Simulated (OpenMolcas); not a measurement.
Multiconfigurational calculation for Ni³⁺

System: Ni³⁺, among 6 point charges of −1.76 e at 1.97 Å, octahedron (Oh), whose field is part of the energies.
Method: state-averaged SS-CASPT2, IPEA shift 0.25, imaginary shift 0.1 hartree, closed shells 3s 3p correlated, active space 7 electrons in the shell 3d, basis ANO-RCC-VDZP, DKH2 scalar Hamiltonian, spin-orbit coupling by RASSI with atomic mean-field integrals (OpenMolcas).

## Results in brief

```tsv
quantity	value
outcome	converged; degenerate states are split by up to 370 cm⁻¹
energy of the lowest spin-free term	−1525.84165 hartree
energy of the lowest spin-orbit level	−1525.84656 hartree
CASPT2 correlation energy	−0.3691 hartree
largest spread among components of a term	369.9 cm⁻¹
lowest reference weight	0.946
hardware	1 thread of Arm Neoverse V2, 24 GiB of memory available, shared host
wall time	2.4 s
```

## Remarks

The components of ⁴T2, which symmetry makes degenerate, are split by 370 cm⁻¹ in CASPT2, and those of 8 more by over 50 cm⁻¹. This is an artefact; the levels of such states rest on averages and are uncertain by about as much. Caveats: point charges lack covalency, field too small at true ligand charges; small active space favours high spin, ground spin may be wrong.

## Input file
```
&GATEWAY
Coord
1

Ni 0.0 0.0 0.0
Basis=ANO-RCC-VDZP
Group=XYZ
NoMove
AngMom=0.0 0.0 0.0
AMFI
XField
3 Angstrom 0
1.970000 0.000000 0.000000 -1.760000
0.000000 1.970000 0.000000 -1.760000
0.000000 0.000000 1.970000 -1.760000
&SEWARD
&RASSCF
FileOrb=start.orb
Symmetry=1
Spin=4
nActEl=7 0 0
Inactive=3 6
Ras2=5 0
CIRoot=10 10 1
SDav=10
CIMx=300
Iter=120 100
PrWF=0.3
OrbListing=Nothing
MaxOrb=0
>>> COPY $Project.JobIph JOB001
&RASSCF
FileOrb=start.orb
Symmetry=1
Spin=2
nActEl=7 0 0
Inactive=3 6
Ras2=5 0
CIRoot=40 40 1
SDav=40
CIMx=300
Iter=120 100
PrWF=0.3
OrbListing=Nothing
MaxOrb=0
>>> COPY $Project.JobIph JOB002
&RASSI
NrOfJobIphs=2 10 40
1 2 3 4 5 6 7 8 9 10
1 2 3 4 5 6 7 8 9 10 11 12 13 14 15 16 17 18 19 20 21 22 23 24 25 26 27
28 29 30 31 32 33 34 35 36 37 38 39 40
IphNames
JOB001
JOB002
EJob
SpinOrbit
DIPRint=1.0
SOCoupling=1000.0
Subsets=2
Property=9
'ANGMOM' 1 'ANGMOM' 2 'ANGMOM' 3 'MLTPL  1' 1 'MLTPL  1' 2 'MLTPL  1' 3
'AMFI' 1 'AMFI' 2 'AMFI' 3
SOProperty=3
'ANGMOM' 1 'ANGMOM' 2 'ANGMOM' 3
>>> COPY JOB001 $Project.JobIph
&CASPT2
Multistate=10 1 2 3 4 5 6 7 8 9 10
NoMult
Frozen=2 3
IPEA=0.25
Imaginary=0.1
MaxIter=60
WThr=0.0 0.3 0.05
PrWF=0.5
NoMix
>>> COPY JOB002 $Project.JobIph
&CASPT2
Multistate=40 1 2 3 4 5 6 7 8 9 10 11 12 13 14 15 16 17 18 19 20 21 22
23 24 25 26 27 28 29 30 31 32 33 34 35 36 37 38 39 40
NoMult
Frozen=2 3
IPEA=0.25
Imaginary=0.1
MaxIter=60
WThr=0.0 0.3 0.05
PrWF=0.5
NoMix
```

The file start.orb holds starting orbitals from an earlier step. A driver script formed the levels outside the program, from RASSI's spin-orbit matrix and the CASPT2 energies (for multi-state variants, the effective Hamiltonian), averaged over the components of each term or state. The log and the time are those of the CASPT2 step.

Command:
```bash
OMP_NUM_THREADS=1 MOLCAS_MEM=1689 MOLCAS_PROJECT=a pymolcas a.inp > a.log  # once for each step of the input, in one work folder
```

## Log (extracts)
```
--- CASPT2 ---
Orbital specifications:
      -----------------------

      Symmetry species                           1   2
                                                ag  au
      Frozen orbitals                            2   3
      Inactive orbitals                          1   3
      Active orbitals                            5   0
      Secondary orbitals                         7  13
      Deleted orbitals                           0   0
      Number of basis functions                 15  19
Type of calculation                        SS-CASPT2
      Fock operator                              state-specific
      IPEA shift                                 0.25
      Real shift                                 0.00
      Imaginary shift                            0.10
      The input orbitals will be transformed to quasi-canonical
Reference energy:       -1525.4725316398
      E2 (Non-variational):      -0.3692928505
      Shift correction:          -0.0000830047
      E2 (Variational):          -0.3693758552
      Total energy:           -1525.8419074950
      Residual norm:              0.0000004040
      Reference weight:           0.95201
      Contributions to the CASPT2 correlation energy
      Active & Virtual Only:         -0.1474592525
      One Inactive Excited:          -0.1649015468
      Two Inactive Excited:          -0.0569320512
Reference energy:       -1525.4725316398
      E2 (Non-variational):      -0.3690208712
      Shift correction:          -0.0000827173
      E2 (Variational):          -0.3691035885
      Total energy:           -1525.8416352283
      Residual norm:              0.0000004077
      Reference weight:           0.95210
      Contributions to the CASPT2 correlation energy
      Active & Virtual Only:         -0.1473029520
      One Inactive Excited:          -0.1648272301
      Two Inactive Excited:          -0.0568906891
::    CASPT2 Root  1     Total energy:  -1525.84190750
::    CASPT2 Root  2     Total energy:  -1525.84163523
::    CASPT2 Root  3     Total energy:  -1525.84139288
::    CASPT2 Root  4     Total energy:  -1525.82895947
::    CASPT2 Root  5     Total energy:  -1525.82727394
::    CASPT2 Root  6     Total energy:  -1525.82817522
::    CASPT2 Root  7     Total energy:  -1525.80949712
::    CASPT2 Root  8     Total energy:  -1525.74757075
::    CASPT2 Root  9     Total energy:  -1525.74760757
::    CASPT2 Root 10     Total energy:  -1525.74758887
--- CASPT2 ---
Orbital specifications:
      -----------------------

      Symmetry species                           1   2
                                                ag  au
      Frozen orbitals                            2   3
      Inactive orbitals                          1   3
      Active orbitals                            5   0
      Secondary orbitals                         7  13
      Deleted orbitals                           0   0
      Number of basis functions                 15  19
Type of calculation                        SS-CASPT2
      Fock operator                              state-specific
      IPEA shift                                 0.25
      Real shift                                 0.00
      Imaginary shift                            0.10
      The input orbitals will be transformed to quasi-canonical
Reference energy:       -1525.3743668068
      E2 (Non-variational):      -0.3758855901
      Shift correction:          -0.0000837647
      E2 (Variational):          -0.3759693548
      Total energy:           -1525.7503361616
      Residual norm:              0.0000001420
      Reference weight:           0.95123
      Contributions to the CASPT2 correlation energy
      Active & Virtual Only:         -0.1496902769
      One Inactive Excited:          -0.1679062111
      Two Inactive Excited:          -0.0582891020
Reference energy:       -1525.3743668068
      E2 (Non-variational):      -0.3757839552
      Shift correction:          -0.0000836792
      E2 (Variational):          -0.3758676344
      Total energy:           -1525.7502344412
      Residual norm:              0.0000001469
      Reference weight:           0.95126
      Contributions to the CASPT2 correlation energy
      Active & Virtual Only:         -0.1496808148
      One Inactive Excited:          -0.1678137816
      Two Inactive Excited:          -0.0582893588
::    CASPT2 Root  1     Total energy:  -1525.75033616
::    CASPT2 Root  2     Total energy:  -1525.75023444
::    CASPT2 Root  3     Total energy:  -1525.74750775
::    CASPT2 Root  4     Total energy:  -1525.74738174
::    CASPT2 Root  5     Total energy:  -1525.74748028
::    CASPT2 Root  6     Total energy:  -1525.74681520
::    CASPT2 Root  7     Total energy:  -1525.74660458
::    CASPT2 Root  8     Total energy:  -1525.74659988
::    CASPT2 Root  9     Total energy:  -1525.74215336
::    CASPT2 Root 10     Total energy:  -1525.72836471
::    CASPT2 Root 11     Total energy:  -1525.72840119
::    CASPT2 Root 12     Total energy:  -1525.72804939
::    CASPT2 Root 13     Total energy:  -1525.71303069
::    CASPT2 Root 14     Total energy:  -1525.71284273
::    CASPT2 Root 15     Total energy:  -1525.71299236
::    CASPT2 Root 16     Total energy:  -1525.71217630
::    CASPT2 Root 17     Total energy:  -1525.71218926
::    CASPT2 Root 18     Total energy:  -1525.71253016
::    CASPT2 Root 19     Total energy:  -1525.70772165
::    CASPT2 Root 20     Total energy:  -1525.70736482
::    CASPT2 Root 21     Total energy:  -1525.70206973
::    CASPT2 Root 22     Total energy:  -1525.70206251
::    CASPT2 Root 23     Total energy:  -1525.70206479
::    CASPT2 Root 24     Total energy:  -1525.70782605
::    CASPT2 Root 25     Total energy:  -1525.70743914
::    CASPT2 Root 26     Total energy:  -1525.70298938
::    CASPT2 Root 27     Total energy:  -1525.70315841
::    CASPT2 Root 28     Total energy:  -1525.70310802
::    CASPT2 Root 29     Total energy:  -1525.63089496
::    CASPT2 Root 30     Total energy:  -1525.63090095
```

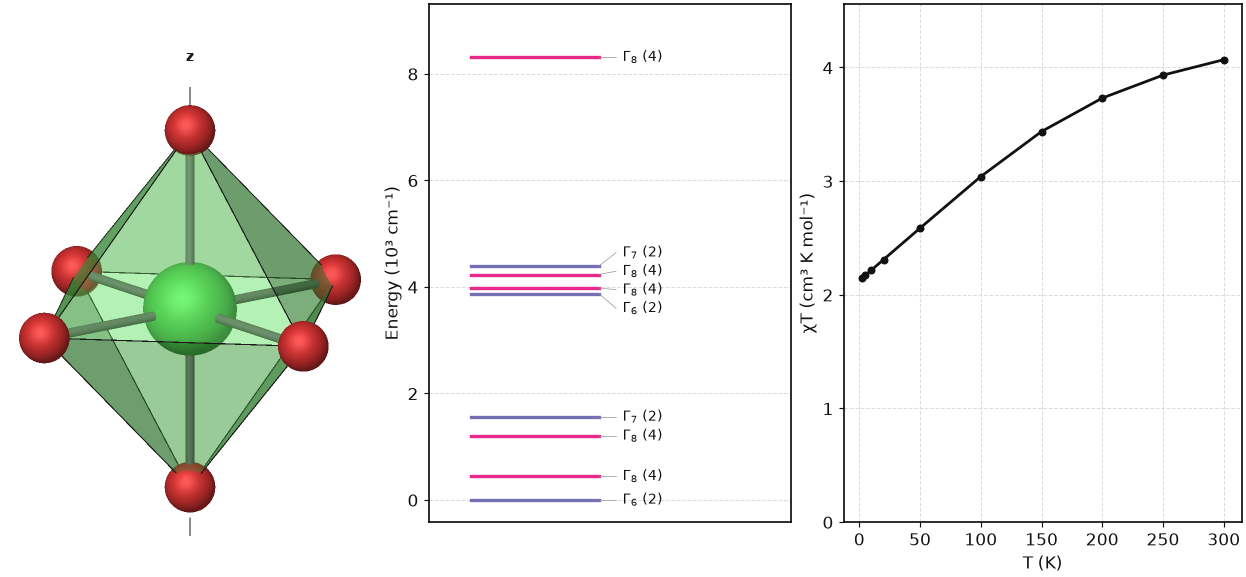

*Ni³⁺ (3d⁷) among 6 point charges of −1.76 e at 1.97 Å, arranged as: octahedron (Oh), with its levels and susceptibility. Labels give the representation in O, Td, D4 or D3 as the site allows (double group for half-integer spin) where it could be assigned and, in brackets, the degeneracy; spin-free states, where drawn, share the zero of the spin-orbit levels. Powder susceptibility by Van Vleck's formula.*

The ground level is Γ₆, a Kramers doublet, 100 % from states of spin multiplicity 4. Its principal g values are 4.76, 4.76 and 4.76, isotropic. The next level lies at 443 cm⁻¹ (Γ₈). χT is 2.14 cm³ K mol⁻¹ at 2 K and 4.07 at 300 K, an effective moment of 5.70 μB.
